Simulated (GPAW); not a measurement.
# Cu2HgGeS4 (I-42m): the Cu K absorption edge

What does one-electron theory with a core hole give for the Cu K edge of Cu2HgGeS4 (I-42m)?

Calculated with GPAW 26.7.0; X-ray absorption from dipole matrix elements to empty bands, plane-wave PAW LDA, without spin-orbit coupling.

## 1. The structure

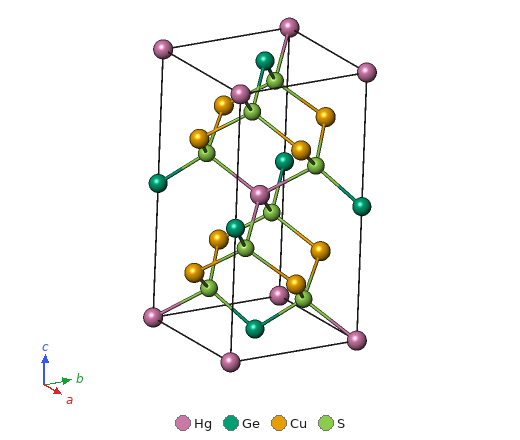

Start, viewed slightly off an axis; mercury pink, germanium teal, copper orange, sulfur green. This picture shows the conventional cell, with its axes. Bonds to atoms that aren't drawn are left out. Some periodic images of atoms are drawn too.

Coordinates:

```cif
data_structure
_symmetry_space_group_name_H-M 'I-42m'
_symmetry_Int_Tables_number 121
_cell_length_a 5.4873
_cell_length_b 5.4873
_cell_length_c 10.5423
_cell_angle_alpha 90.000
_cell_angle_beta 90.000
_cell_angle_gamma 90.000
_cell_volume 317.43
loop_
_atom_site_label
_atom_site_type_symbol
_atom_site_symmetry_multiplicity
_atom_site_Wyckoff_symbol
_atom_site_fract_x
_atom_site_fract_y
_atom_site_fract_z
_atom_site_occupancy
Hg1 Hg 2 a 0.00000 0.00000 0.00000 1
Ge1 Ge 2 b 0.50000 0.50000 0.00000 1
Cu1 Cu 4 d 0.50000 0.00000 0.25000 1
S1 S 8 i 0.23210 0.76790 0.36790 1
```

## 2. The field without a hole

A plain self-consistent run shows whether there is a gap, which decides the set-up of the core-hole run.

File scf.py:

```python
import numpy as np
from ase import Atoms
from ase.parallel import parprint, paropen
from gpaw import GPAW, PW, FermiDirac, Mixer, MixerDif, setup_paths
from gpaw.test import gen
setup_paths.insert(0, '.')
gen('Cu', name='nch1s', xcname='LDA', corehole=(1, 0, 0), write_xml=True)
from gpaw.mpi import world
world.barrier()

atoms = Atoms('HgGeCu2S4',
    cell=[[-2.74365, 2.74365, 5.27115],
     [2.74365, -2.74365, 5.27115],
     [2.74365, 2.74365, -5.27115]],
    scaled_positions=[[0, 0, 0],
     [0.5, 0.5, 0],
     [0.25, 0.75, 0.5],
     [0.75, 0.25, 0.5],
     [0.1358, 0.6, 0],
     [0.8642, 0.8642, 0.4642],
     [0.6, 0.1358, 0],
     [0.4, 0.4, 0.5358]],
    pbc=True)
atoms.calc = calc = GPAW(legacy_gpaw=True, mode=PW(430, force_complex_dtype=True), xc='LDA', setups={2: 'nch1s'},
    kpts={'size': (6, 6, 6), 'gamma': True}, occupations=FermiDirac(0.05),
    charge=0, mixer=Mixer(0.1, 5, 50), maxiter=150,
    convergence={'density': 0.0001, 'eigenstates': 1e-6}, txt='scf.txt')
energy = atoms.get_potential_energy() + calc.get_reference_energy()
ef = calc.get_fermi_level()
out = dict(energy=energy, fermi=ef, forces=atoms.get_forces().tolist())
parprint(f'all-electron energy {energy:.4f} eV, Fermi level {ef:.4f} eV')
ev = np.array([[calc.get_eigenvalues(k, s) for k in range(len(calc.get_ibz_k_points()))] for s in range(calc.get_number_of_spins())])
out['homo'], out['lumo'], out['counts'] = ev[ev < ef].max(), ev[ev > ef].min(), sorted(set((ev < ef).sum((0, 2)).tolist()))
out['filled'] = (ev[:, 0] < ef).sum(1).tolist()
import json
with paropen('out.json', 'w') as f:
    json.dump(out, f)
```

Launch:

```
$ OMP_NUM_THREADS=1 mpirun -n 4 gpaw python scf.py
```

Numbers of over 12 decimals in the logs are rounded to 6 here.

The log of the run:

```text
Input parameters:
  convergence: {density: 0.0001,
                eigenstates: 1e-06}
  kpts: {gamma: True,
         size: (6, 6, 6)}
  maxiter: 150
  mixer: {backend: pulay,
          beta: 0.1,
          method: separate,
          nmaxold: 5,
          weight: 50}
  mode: {ecut: 430.0,
         force_complex_dtype: True,
         name: pw}
  occupations: {fixmagmom: False,
                name: fermi-dirac,
                width: 0.05}
  setups: {2: nch1s}

Initialize ...

[... PAW data sets ...]

Reference energy: -723083.308667  # eV

Spin-paired calculation

[... convergence settings ...]
Symmetries present (total): 4
  [... symmetry matrices ...]

216 k-points: 6 x 6 x 6 Monkhorst-Pack grid + [1/12,1/12,1/12]
36 k-points in the irreducible part of the Brillouin zone
       k-points in crystal coordinates                weights
   0:     0.00000000    0.00000000    0.00000000          1/216
   1:     0.16666667   -0.16666667    0.00000000          4/216
   2:     0.16666667   -0.16666667    0.16666667          4/216
   3:     0.16666667    0.00000000    0.00000000          8/216
   4:     0.16666667    0.16666667   -0.16666667          2/216
   5:     0.33333333   -0.33333333   -0.16666667          4/216
   6:     0.33333333   -0.33333333    0.00000000          4/216
   7:     0.33333333   -0.33333333    0.16666667          4/216
   8:     0.33333333   -0.33333333    0.33333333          4/216
   9:     0.33333333   -0.16666667   -0.16666667          8/216
          ...
  35:     0.50000000    0.50000000    0.50000000          1/216

Wave functions: Plane wave expansion
  Cutoff energy: 430.000 eV
  Number of coefficients (min, max): 3199, 3238
  Pulay-stress correction: 0.000000 eV/Ang^3 (de/decut=0.000000)
  Using FFTW library
  Wavefunction extrapolation:
    Improved wavefunction reuse through dual PAW basis

Occupation numbers: Fermi-Dirac:
  width: 0.0500  # eV

Eigensolver
   Davidson(niter=2)

Densities:
  Coarse grid: 32*32*32 grid
  Fine grid: 64*64*64 grid
  Total Charge: 0.000000

Density mixing:
  Method: separate
  Backend: pulay
  Linear mixing parameter: 0.1
  old densities: 5
  Width of damping distribution: 1.1
  Damping of long wavelength oscillations: 50

[... Hamiltonian set-up ...]
Number of atoms: 8
Number of atomic orbitals: 50
Number of bands in calculation: 45
Number of valence electrons: 68
Bands to converge: occupied

... initialized

Initializing position-dependent things.

Density initialized from atomic densities
Creating initial wave functions:
  45 bands from LCAO basis set

               S

           Ge
         S
             Cu
              S   Cu
                S

           Hg

Atomic positions and initial magnetic moments

Positions:
   0 Hg     0.000000    0.000000    0.000000    ( 0.0000,  0.0000,  0.0000)
   1 Ge     0.000000    0.000000    5.271150    ( 0.0000,  0.0000,  0.0000)
   2 Cu     2.743650    0.000000    2.635575    ( 0.0000,  0.0000,  0.0000)
   3 Cu     0.000000    2.743650    2.635575    ( 0.0000,  0.0000,  0.0000)
   4 S      1.273602   -1.273602    3.878512    ( 0.0000,  0.0000,  0.0000)
   5 S      1.273602    1.273602    6.663788    ( 0.0000,  0.0000,  0.0000)
   6 S     -1.273602    1.273602    3.878512    ( 0.0000,  0.0000,  0.0000)
   7 S      1.470048    1.470048    1.392638    ( 0.0000,  0.0000,  0.0000)

Unit cell:
           periodic     x           y           z      points  spacing
  1. axis:    yes   -2.743650    2.743650    5.271150    32     0.1521
  2. axis:    yes    2.743650   -2.743650    5.271150    32     0.1521
  3. axis:    yes    2.743650    2.743650   -5.271150    32     0.1213

  Lengths:   6.545247   6.545247   6.545247
  Angles:  130.434082 130.434082  72.713760

Effective grid spacing dv^(1/3) = 0.1692

iter:   1   -39.104853
iter:   2   -38.271931   -1.00  -1.26
iter:   3   -37.608502   -1.40  -1.31
iter:   4   -37.519190   -1.92  -1.43
iter:   5   -37.395457   -1.96  -1.57
iter:   6   -37.356282   -2.13  -1.89
iter:   7   -37.352081   -3.02  -2.40
iter:   8   -37.351097c  -3.47  -2.60
iter:   9   -37.348851c  -4.04  -2.94
iter:  10   -37.348855c  -5.05  -3.23
iter:  11   -37.349084c  -4.79  -3.27
iter:  12   -37.348908c  -5.07  -3.41
iter:  13   -37.348904c  -5.81  -3.67
iter:  14   -37.348906c  -6.22c -3.73
iter:  15   -37.348893c  -6.33c -3.78
iter:  16   -37.348893c  -7.10c -4.26c

Converged after 16 iterations.

Dipole moment: (0.000000, -0.000000, -0.000000) |e|*Ang

Energy contributions relative to reference atoms: (reference = -723083.308667)

Kinetic:        +38.935281
Potential:      -36.628310
External:        +0.000000
XC:             -37.734706
Entropy (-ST):   -0.001789
Local:           -1.920264
SIC:             +0.000000
--------------------------
Free energy:    -37.349788
Extrapolated:   -37.348893

Showing only first 2 kpts
 Kpt  Band  Eigenvalues  Occupancy
  0    32      5.33741    1.73451
  0    33      5.33741    1.73451
  0    34      5.35673    1.63232
  0    35      7.30967    0.00000

  1    32      4.93775    1.99990
  1    33      5.25640    1.94121
  1    34      6.31389    0.00000
  1    35      7.74923    0.00000

Fermi level: 5.43126

No gap
No difference between direct/indirect transitions

Forces in eV/Ang:
  0 Hg    0.00000    0.00000    0.00000
  1 Ge    0.00000    0.00000    0.00000
  2 Cu    0.00000    0.00000    0.00000
  3 Cu    0.00000    0.00000    0.00000
  4 S    -0.23221    0.23221   -0.47379
  5 S    -0.23221   -0.23221    0.47379
  6 S     0.23221   -0.23221   -0.47379
  7 S     0.23221    0.23221    0.47379
Scalar-relativistic atomic LDA calculation for Cu (Copper, Z=29)
Core hole in 1s state (1s occupation: 2.0)
600 radial gridpoints.
|------------------------------------------------|
|------------------------------------------------|
[... the atom generator's iteration count ...]

Energy contributions:
-------------------------
Kinetic:    +1675.285700
XC:           -64.895881
Potential:  -3262.312180
-------------------------
Total:      -1651.922361

state      eigenvalue         ekin         rmax
-----------------------------------------------
1s^2.0 :  -324.467727   418.664247        0.034
2s^2.0 :   -38.956231    78.634526        0.197
2p^6.0 :   -33.679353    76.825479        0.158
3s^2.0 :    -4.193271    17.288793        0.614
3p^6.0 :    -2.647366    15.189343        0.619
3d^10.0:    -0.195673     9.285239        0.600
4s^1.0 :    -0.178486     1.169252        2.257
4p^0.0 :    -0.028757     0.396770        3.504
-----------------------------------------------
(units: Bohr and Hartree)

Generating PAW setup
Kinetic energy of the core from tauc = 1596.294566
Cutoffs:
rc(s)=2.200
rc(p)=2.200
rc(d)=2.000
rc(vbar)=1.800
rc(comp)=2.000
rc(nct)=2.200

Kinetic energy of the core states: 1581.264061
Charge: 0.0
Core electrons: 18.0
Valence electrons: 11.0
Pseudo-core charge: 0.387458
Shape function alpha=2.500
Pseudo-electron charge 4.216968
state    eigenvalue         norm
--------------------------------
4s(1) :    -0.178486     1.057125
*s    :     0.821514
4p(0) :    -0.028757     1.001617
*p    :     0.971243
3d(10):    -0.195673     0.277238
*d    :     0.804327
--------------------------------

Diagonalizing with gridspacing h=0.050

state   all-electron     PAW
-------------------------------
4s:      -0.178486    -0.178572
4p:      -0.028757    -0.028678
3d:      -0.195673    -0.196155
*f:                    0.071609
-------------------------------
all-electron energy -723120.6576 eV, Fermi level 5.4313 eV
```

Wall time 29 s (4 MPI ranks of Intel Xeon Platinum 8488C (Sapphire Rapids), shared host); peak memory 0.27 GiB; 1.9 min of CPU time.

The mesh shows no gap, so the system is treated as a metal and the core electron is put at the Fermi level (neutral cell).

## 3. Cell without a hole, the energy reference

The photon energy needs a difference of total energies, so the cell and mesh of the coming hole run are first run without a hole.

This run holds the same structure in another cell (a 6.545 → 5.487 Å, b 6.545 → 5.487 Å, α 130.4 → 114.8°, β 130.4 → 114.8°, γ 72.7 → 90.0°).

scf.py: that of step 2 with these lines changed.

```diff
@@ -11,5 +11,5 @@
 atoms = Atoms('HgGeCu2S4',
-    cell=[[-2.74365, 2.74365, 5.27115],
-     [2.74365, -2.74365, 5.27115],
-     [2.74365, 2.74365, -5.27115]],
+    cell=[[-5.4873, 0, 0],
+     [0, 5.4873, 0],
+     [2.74365, -2.74365, -5.27115]],
     scaled_positions=[[0, 0, 0],
@@ -18,9 +18,9 @@
      [0.75, 0.25, 0.5],
-     [0.1358, 0.6, 0],
-     [0.8642, 0.8642, 0.4642],
-     [0.6, 0.1358, 0],
-     [0.4, 0.4, 0.5358]],
+     [0.4, 0.4, 0.2642],
+     [0.1358, 0.6, 0.7358],
+     [0.8642, 0.8642, 0.2642],
+     [0.6, 0.1358, 0.7358]],
     pbc=True)
 atoms.calc = calc = GPAW(legacy_gpaw=True, mode=PW(430, force_complex_dtype=True), xc='LDA', setups={2: 'nch1s'},
-    kpts={'size': (6, 6, 6), 'gamma': True}, occupations=FermiDirac(0.05),
+    kpts={'size': (5, 5, 5), 'gamma': True}, occupations=FermiDirac(0.1),
     charge=0, mixer=Mixer(0.1, 5, 50), maxiter=150,
```

The log of the run:

```text
Input parameters:
  convergence: {density: 0.0001,
                eigenstates: 1e-06}
  kpts: {gamma: True,
         size: (5, 5, 5)}
  maxiter: 150
  mixer: {backend: pulay,
          beta: 0.1,
          method: separate,
          nmaxold: 5,
          weight: 50}
  mode: {ecut: 430.0,
         force_complex_dtype: True,
         name: pw}
  occupations: {fixmagmom: False,
                name: fermi-dirac,
[...]
<dir> UserWarning: Initial realspace grid (27,27,32) inconsistent with symmetries.
  warnings.warn(
<dir> UserWarning: Initial realspace grid (27,27,32) inconsistent with symmetries.
  warnings.warn(
<dir> UserWarning: Using symmetrized grid: (32,32,32).

  warnings.warn('Using symmetrized grid: ({},{},{}).\n'.format(*N_c))
<dir> UserWarning: Using symmetrized grid: (32,32,32).

  warnings.warn('Using symmetrized grid: ({},{},{}).\n'.format(*N_c))
all-electron energy -723120.6575 eV, Fermi level 5.5658 eV
[key lines of the parts left out:]
Converged after 16 iterations.
Dipole moment: (0.000000, 0.000000, 0.000000) |e|*Ang
Free energy:    -37.353006
Fermi level: 5.56577
```

The job ended after 20 s (4 MPI ranks; peak memory 0.26 GiB).

Reference energy: -723120.657 eV with the cores included.

(Continued in part 2 of 2.)

[Banner, clock and machine lines of the logs are left out without a mark of their own.]

[Logs are printed without paths, hosts, clocks, repeated set-up lines and the standing remarks that a program may print on its own settings, such as how far it seeks lower states.]

[Hosts, paths, dates, database ids (printed as entryN), source tags and the programs' standing remarks are cut or masked in the printed files.]

[Lists of maxima count a maximum above −3 eV only where it reaches 4 % of the highest in the window and stands out from its surroundings by 2 % of it (1.5 % where it reaches 55 %); shoulders and weaker maxima are passed over, and of the rest the first, up to two pre-edge ones and the few strongest are named.]
